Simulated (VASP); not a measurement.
# The band structure of BaTe

BaTe, cubic, space group Fm3̄m (No. 225); a = 6.986 Å. The bands below were computed with PBE in VASP (a plane-wave cutoff of 350 eV and 6 × 6 × 6 k-points). Dots are the computed points. Zero is the top of the valence band.

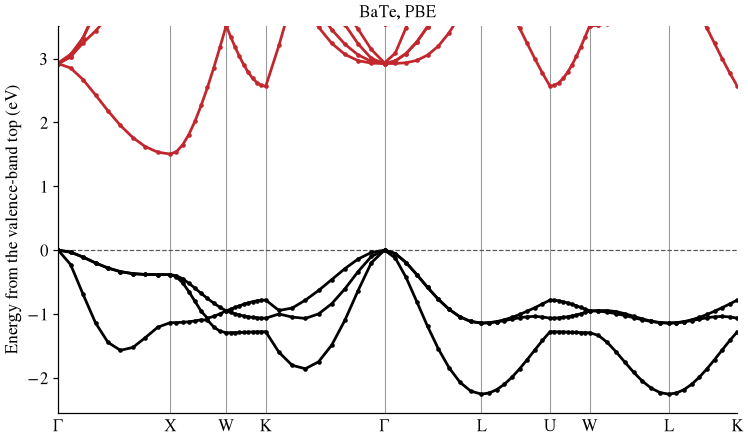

On the lines shown, the highest filled state is at Γ, the lowest empty one at X. The gap between them is 1.51 eV and indirect; the smallest vertical gap is 1.89 eV, at X. The uppermost set of filled bands, three in number, spans 2.3 eV on these lines. Gaps from PBE tend to fall short of measured ones, often by a third or more. The run leaves out spin–orbit coupling, which for Te splits and shifts bands noticeably.

| point | highest filled (eV) | lowest empty (eV) | difference (eV) |
| --- | --- | --- | --- |
| Γ | 0.00 | 2.92 | 2.92 |
| X | −0.38 | 1.51 | 1.89 |
| W | −0.95 | 3.51 | 4.47 |
| K | −0.78 | 2.57 | 3.35 |
| L | −1.14 | 4.20 | 5.34 |
| U | −0.78 | 2.57 | 3.35 |

Some of these levels lie outside the frame of the plot.

Run time: 30 s on 4 MPI ranks of AMD EPYC 7R43 (Zen 3), shared host (VASP, SCF and bands, PBE, BaTe, 2 atoms, k-mesh 6×6×6, cutoff 350 eV).
